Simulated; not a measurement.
# Where V_N (site 1) puts its levels in the gap of Si3N4 (P6_3/m), part 2 of 2

Aim: at which Fermi levels does V_N (site 1) in Si3N4 (P6_3/m) change its charge? The model is a cell of 126 host atoms with 1 N taken out.

Place-levels on PBEsol runs: charge-transition levels and formation energies with image-charge correction and potential alignment at the atomic sites; PAW set soft_1.

So far: The structure; What was run first.

### 3. Levels against the band edges, PBEsol

A charged cell interacts with its images and the background, and its potential has another zero than the host's. place-levels removes the first by a point-charge model, screened by the static dielectric constant since the ions have relaxed around the charge, and the second by comparing potentials at atoms far from the defect.

The host is a run of the defect-free crystal in the same cutoffs, grids and k-points, so that basis and sampling errors cancel in part in the differences. Its band edges come from a run of the primitive cell that searches the zone for them. The host is run in a cell of 42 atoms on a matching mesh. Chemical potentials are energies per atom of N (N2 molecule), run with the same functional and cutoff.

levels.point.yaml

```yaml
host:
  run: host.point.run
  levels_from: { run: edges.point.run }
states: [q0_M1.point.run, qp1.point.run, qp2_M1.point.run, qp3.point.run, qp3_M2.point.run]
geometry_from:
  q0_M1.point.run: q0_M1.relax.run
  qp1.point.run: qp1.relax.run
  qp2_M1.point.run: qp2_M1.relax_smeared.run
  qp3.point.run: qp3.relax_smeared.run
  qp3_M2.point.run: qp3_M2.relax.run
  host.point.run: host.relax.run
chemical_potentials:
  "N":
    energy: -378.476431
    dataset: "<sha256 of the dataset>"
epsilon: [4.29, 4.29, 4.37]
static_epsilon: [8.29, 8.29, 8.25]
vertical:
  - { from: qp1.point.run, to: qp1.point_neutral.run }
  - { from: qp2_M1.point.run, to: qp2_M1.point_neutral.run }
  - { from: qp3.point.run, to: qp3.point_neutral.run }
  - { from: qp3_M2.point.run, to: qp3_M2.point_neutral.run }
```

Started as:

```bash
$ dft place-levels levels.point.yaml -- --threads 8 --pin off --max-ram 22609MiB
```

Log:

```text
[... repeated set-up lines and file paths are left out, and long positions are rounded to six places ...]
(+3/+2) 0.000 eV above the valence edge (-0.892 eV without the band-filling correction), 4.186 eV under the conduction edge
(+2/+1) 0.000 eV above the valence edge (-0.600 eV without the band-filling correction), 4.186 eV under the conduction edge
(+1/0) 1.643 eV above the valence edge, 2.544 eV under the conduction edge
formation energy of charge +3: +3.813 eV with the Fermi level at the valence edge
formation energy of charge +2: +3.813 eV with the Fermi level at the valence edge
formation energy of charge +1: +3.813 eV with the Fermi level at the valence edge
formation energy of charge 0: +5.456 eV with the Fermi level at the valence edge
vertical +1 to 0: no energy, since no alignment is typed
  the change from vertical[0].from (qp1.point.run) to vertical[0].to (qp1.point_neutral.run): by its potential at epsilon [4.29, 4.29, 4.37] it stands at 0.581 0.476 0.584, with an rms radius of about 2.4 Å (1.2 1.2 1.7 Å across the planes of the cell's [...]
vertical +2 to 0: no energy, since no alignment is typed
  the change from vertical[1].from (qp2_M1.point.run) to vertical[1].to (qp2_M1.point_neutral.run): by its potential at epsilon [4.29, 4.29, 4.37] it stands at 0.597 0.468 0.583, with an rms radius of about 4.3 Å (2.5 2.5 2.5 Å across the planes of the cell's [...]
vertical +3 to 0: no energy, since no alignment is typed
  the change from vertical[2].from (qp3.point.run) to vertical[2].to (qp3.point_neutral.run): by its potential at epsilon [4.29, 4.29, 4.37] it stands at 0.602 0.464 0.584, with an rms radius of about 5.2 Å (3.1 3.1 2.9 Å across the planes of the cell's [...]
vertical +3 to 0: no energy, since no alignment is typed
  the change from vertical[3].from (qp3_M2.point.run) to vertical[3].to (qp3_M2.point_neutral.run): by its potential at epsilon [4.29, 4.29, 4.37] it stands at 0.607 0.456 0.584, with an rms radius of about 5.3 Å (3.1 3.2 2.8 Å across the planes of the cell's [...]
  edges by pbesol of host.levels_from (edges.point.run), its mesh sampled to repeats of 26.19 Å (the valence edge +0.130 eV and the conduction edge -0.336 eV from those of the host's own run), gap 4.186 eV; the host is sampled to repeats of 26.41 Å
  the defect's cells are sampled to repeats of 26.41 Å, like sampling
  charge +3: -60604.9729 eV with its correction of +1.142 eV, at epsilon [8.29, 8.29, 8.25], aligned at sites: -0.2741 eV, mean over 93 atomic sites at or beyond 4.37 Å from the defect at [0.5764, 0.4532, 0.5833], with +0.000000 for the charge's moments and [...]
  states[3] (qp3.point.run): levels filled in part (TS 0.007 eV): its energy is of no whole electron's
  charge +2: -60597.7426 eV with its correction of +0.515 eV, at epsilon [8.29, 8.29, 8.25], aligned at sites: -0.1789 eV, mean over 93 atomic sites at or beyond 4.37 Å from the defect at [0.5764, 0.4532, 0.5833], with +0.003144 for the charge's moments and [...]
  states[2] (qp2_M1.point.run): levels filled in part (TS 0.004 eV): its energy is of no whole electron's
  charge +1: -60590.2211 eV with its correction of +0.133 eV, at epsilon [8.29, 8.29, 8.25], aligned at sites: -0.0848 eV, mean over 93 atomic sites at or beyond 4.37 Å from the defect at [0.5764, 0.4532, 0.5833], with +0.004394 for the charge's moments and [...]
  charge 0: +0.000 eV for its dipole among its images, +0.000 omitted
  charge +3: states[4] (qp3_M2.point.run) stands 0.050 eV higher, with a moment of 2.00 μB against 0.00
  states[4] (qp3_M2.point.run): levels filled in part (TS 0.004 eV): its energy is of no whole electron's
  of states[3] (qp3.point.run): it parts from the run at its places by a charge that spreads by about 2.9 Å along one vector (1.5 Å or more is wide), by its potential at epsilon [4.29, 4.29, 4.37], taken for that of held ions (one typed too small widens it), [...]
  of states[2] (qp2_M1.point.run): it parts from the run at its places by a charge that spreads by about 2.5 Å along one vector (1.5 Å or more is wide), by its potential at epsilon [4.29, 4.29, 4.37], taken for that of held ions (one typed too small widens [...]
  of states[1] (qp1.point.run): it parts from the run at its places by a charge that spreads by about 1.7 Å along one vector (1.5 Å or more is wide), by its potential at epsilon [4.29, 4.29, 4.37], taken for that of held ions (one typed too small widens it), [...]
  of states[0] (q0_M1.point.run): stability_check_not_made
  of states[4] (qp3_M2.point.run): it parts from the run at its places by a charge that spreads by about 2.8 Å along one vector (1.5 Å or more is wide), by its potential at epsilon [4.29, 4.29, 4.37], taken for that of held ions (one typed too small widens [...]
  of vertical[0].from (qp1.point.run): it parts from the run at its places by a charge that spreads by about 1.7 Å along one vector (1.5 Å or more is wide), by its potential at epsilon [4.29, 4.29, 4.37], taken for that of held ions (one typed too small [...]
  vertical[0].to (qp1.point_neutral.run): levels filled in part (TS 0.009 eV): its energy is of no whole electron's
  vertical[1].from (qp2_M1.point.run): levels filled in part (TS 0.004 eV): its energy is of no whole electron's
  of vertical[1].from (qp2_M1.point.run): its moments are held at its close (magnetization.spin_locking), by a field of 0.015 eV a Bohr magneton, and its energy and levels are of the state that this holds: a run that lets them go can end lower; [...]
  vertical[1].to (qp2_M1.point_neutral.run): levels filled in part (TS 0.003 eV): its energy is of no whole electron's
  vertical[2].from (qp3.point.run): levels filled in part (TS 0.007 eV): its energy is of no whole electron's
  of vertical[2].from (qp3.point.run): its sublattices stand up to 0.0126 Å off the host's, which by the two runs' forces adds about +0.01 eV to its energy against the host's, and moves the band edges: relax the crystal first, and build the cells on it; [...]
  vertical[3].from (qp3_M2.point.run): levels filled in part (TS 0.004 eV): its energy is of no whole electron's
  of vertical[3].from (qp3_M2.point.run): its moments are held at its close (magnetization.spin_locking), by a field of 0.047 eV a Bohr magneton, and its energy and levels are of the state that this holds: a run that lets them go can end lower; [...]
```

It took 0.81 s on 8 threads of Arm Neoverse V2, shared host.

Levels between the charges placed, in eV above the valence top:

```tsv
	gap (eV)	(+3/+2)	(+2/+1)	(+1/0)
PBEsol	4.19	0.00	0.00	1.64
```

Corrections by state:

```tsv
charge	moment (μB)	image terms and alignment (eV)	band filling (eV)	ε used	over the lowest of its charge, as the program ranks them, band filling apart (eV)
+3	0.0	1.142	-1.492	principal values (8.25, 8.29, 8.29)	0.000
+2	1.0	0.515	-0.600	principal values (8.25, 8.29, 8.29)	0.000
+1	0.0	0.133	-	principal values (8.25, 8.29, 8.29)	0.000
0	1.0	0.000	-	-	0.000
+3	2.0	1.135	-	principal values (8.25, 8.29, 8.29)	0.050
```

The charged structures listed were also run neutral, and place-levels reads from each pair, by the potential or the spins, how wide the charge is by which they differ; that can be the carrier of either run.

```tsv
charge	rms radius (Å)	spread where it is widest against the cell (Å)	wide from (Å)	reading
+3	5.2	2.87	1.51	wide
+2	4.3	2.48	1.51	wide
+1	2.4	1.68	1.51	wide
```

The neutral runs of these pairs need not share the spin of the lowest neutral state, and very wide values only mean spread over the cell.

From the program's caveats on the states, each cut to its opening words:

- charge +3: it parts from the run at its places by a charge that spreads by about 2.9 Å along one vector (1.5 Å or more is wide), by its potential at epsilon [4.29, 4.29, [...]
- charge +3: a band-filling correction moves a carrier to the host's band edge, which changes its energy by -1.492 eV
- charge +3: its alignment with the host at atomic sites is doubtful: the mean over the far sites moves by +0.1505 eV from their farther parts to their nearer, more than [...]
- charge +3: its sublattices stand up to 0.0126 Å off the host's, which by the two runs' forces adds about +0.01 eV to its energy against the host's, and moves the band [...]
- charge +2 (1 μB): it parts from the run at its places by a charge that spreads by about 2.5 Å along one vector (1.5 Å or more is wide), by its potential at epsilon [4.29, 4.29, [...]
- charge +2 (1 μB): a band-filling correction moves a carrier to the host's band edge, which changes its energy by -0.600 eV
- charge +2 (1 μB): its alignment with the host at atomic sites is doubtful: the mean over the far sites moves by +0.0806 eV from their farther parts to their nearer, more than [...]
- charge +2 (1 μB): its moments are held at its close (magnetization.spin_locking), by a field of 0.015 eV a Bohr magneton, and its energy and levels are of the state that this [...]
- charge +1: it parts from the run at its places by a charge that spreads by about 1.7 Å along one vector (1.5 Å or more is wide), by its potential at epsilon [4.29, 4.29, [...]
- charge 0 (1 μB): flagged: stability check not made
- charge +3 (2 μB): it parts from the run at its places by a charge that spreads by about 2.8 Å along one vector (1.5 Å or more is wide), by its potential at epsilon [4.29, 4.29, [...]
- charge +3 (2 μB): its alignment with the host at atomic sites is doubtful: the mean over the far sites moves by +0.1556 eV from their farther parts to their nearer, more than [...]
- charge +3 (2 μB): its moments are held at its close (magnetization.spin_locking), by a field of 0.047 eV a Bohr magneton, and its energy and levels are of the state that this [...]

Chemical potentials of the elements' reference phases, run alike. Formation energies (elemental references), with the Fermi level at the valence top and at the conduction bottom (gap 4.19 eV):

```tsv
charge	at valence top (eV)	at conduction bottom (eV)	correction included (eV)
+3	3.81	16.37	-0.35
+2	3.81	12.19	-0.09
+1	3.81	8.00	0.13
0	5.46	5.46	0.00
```

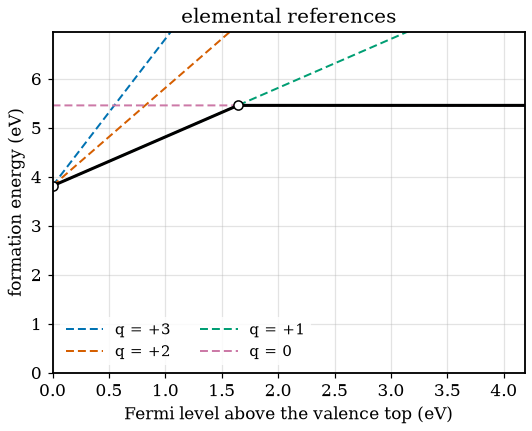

Formation energy against Fermi level; the thick line follows the lowest charge state and circles mark the transition levels.

The charge transition levels (eV, zero at the valence-band top of the host):

```tsv
	conduction bottom	valence top
V_N1	4.19	0.00
```

```tsv
	level	energy (eV)
V_N1	(+3/+2)	0.00
V_N1	(+2/+1)	0.00
V_N1	(+1/0)	1.64
```

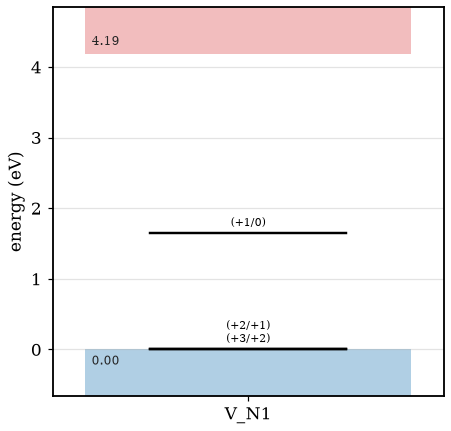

Charge transition levels. Shaded: valence and conduction bands.

### 4. Another choice

The levels are placed again with one choice changed, to see how much they rest on it.

levels.try0.yaml is levels.point.yaml with these lines changed:

```diff
-static_epsilon: [8.29, 8.29, 8.25]
+static_epsilon: [4.29, 4.29, 4.37]
```

Started as:

```bash
$ dft place-levels levels.try0.yaml -- --threads 8 --pin off --max-ram 22609MiB
```

Log:

```text
[...]
(+1/0) 1.505 eV above the valence edge, 2.681 eV under the conduction edge
formation energy of charge +3: +3.951 eV with the Fermi level at the valence edge
formation energy of charge +2: +3.951 eV with the Fermi level at the valence edge
formation energy of charge +1: +3.951 eV with the Fermi level at the valence edge
formation energy of charge 0: +5.456 eV with the Fermi level at the valence edge
vertical +1 to 0: no energy, since no alignment is typed
vertical +2 to 0: no energy, since no alignment is typed
vertical +3 to 0: no energy, since no alignment is typed
vertical +3 to 0: no energy, since no alignment is typed
[...]
[... the lines on each state left out ...]
```

Run time: 0.78 s. Hardware: 8 threads of Arm Neoverse V2, shared host.

The change: the electronic dielectric constant for relaxed ions.

Levels in eV above the valence top; the changed ones are not the defect's:

```tsv
	gap (eV)	(+3/+2)	(+2/+1)	(+1/0)
changed	4.19	0.00	0.00	1.50
as set up	4.19	0.00	0.00	1.64
```

The largest shift is 0.14 eV, band-filling terms included.

### 5. What a wrong or other choice does

In this try the input is made faulty on purpose, to show what that does.

A choice is tested by changing it alone.

levels.try1.yaml is levels.point.yaml with these lines changed:

```diff
-epsilon: [4.29, 4.29, 4.37]
-static_epsilon: [8.29, 8.29, 8.25]
+epsilon: 1.0001
+static_epsilon: 1.0001
```

Started as:

```bash
$ dft place-levels levels.try1.yaml -- --threads 8 --pin off --max-ram 22609MiB
```

Log:

```text
[...]
(+1/0) 0.543 eV above the valence edge, 3.643 eV under the conduction edge
formation energy of charge +3: +4.912 eV with the Fermi level at the valence edge
formation energy of charge +2: +4.912 eV with the Fermi level at the valence edge
formation energy of charge +1: +4.912 eV with the Fermi level at the valence edge
formation energy of charge 0: +5.456 eV with the Fermi level at the valence edge
vertical +1 to 0: no energy, since no alignment is typed
vertical +2 to 0: no energy, since no alignment is typed
vertical +3 to 0: no energy, since no alignment is typed
vertical +3 to 0: no energy, since no alignment is typed
[...]
[... the lines on each state left out ...]
```

Run time: 0.76 s. Hardware: 8 threads of Arm Neoverse V2, shared host.

The change: no screening of the image charge.

Levels in eV above the valence top; the changed ones are not the defect's:

```tsv
	gap (eV)	(+3/+2)	(+2/+1)	(+1/0)
changed	4.19	0.00	0.00	0.54
as set up	4.19	0.00	0.00	1.64
```

The largest shift is 1.10 eV, band-filling terms included.

### 6. Summary of results

| Property | Result |
| --- | --- |
| gap of the host | 4.19 eV (PBEsol) |
| level (plus 3/plus 2) | 0.00 eV above the valence top (-0.89 eV above the valence top without the band-filling term) |
| level (plus 2/plus 1) | 0.00 eV above the valence top (-0.60 eV above the valence top without the band-filling term) |
| level (plus 1/0) | 1.64 eV above the valence top |
| lowest of the charges placed, just above the valence top (0.02 eV) | +1 |
| lowest of the charges placed, just below the conduction bottom (0.02 eV) | 0 |
| lowest formation energy at mid-gap of the charges run, elemental references | 5.46 eV |

What this shows: Of the charges placed (0, +1, +2 and +3), the lowest changes at 1.64 eV (+1/0) above the valence top, in a gap of 4.19 eV. Charges below 0 were not placed, so these runs say nothing of levels that involve them. States placed: +3 at 0 μB and 2 μB; +2 at 1 μB; +1 at 0 μB; 0 at 1 μB. Other spin states or structures, where not listed, weren't placed. The program finds carriers beyond a band edge of the host and adds a band-filling term at charge +2 (-0.60 eV) and +3 (-1.49 eV); steps to such a charge show no bound level, and a defect level inside a band would be read the same way. The program doubts the alignment of potentials for at least one state, a sign that the cell is small. Keep in mind: the images are only 8.7 Å apart; PBEsol makes the gap too small and tends to spread out bound carriers; where a gas molecule sets a chemical potential or the host's formation energy, its binding is uncorrected; force components of up to 0.16 eV/Å remain in a run at the final settings.

[Logs are printed without paths, hosts, clocks, repeated set-up lines and the standing remarks that a program may print on its own settings, such as how far it seeks lower states.]

[Hosts, paths, dates, database ids (printed as entryN), source tags and the programs' standing remarks are cut or masked in the printed files.]

[Where a table of states has a column of steps, it counts the stored structures, which are thinned; the runs took as many ionic steps or more.]

[A defect's name tells the site on which it was built; relaxed atoms can leave that site.]

[For some hosts the program warned that the k-mesh of the response run may be too coarse for force constants and the static dielectric constant; such warnings are not shown here.]
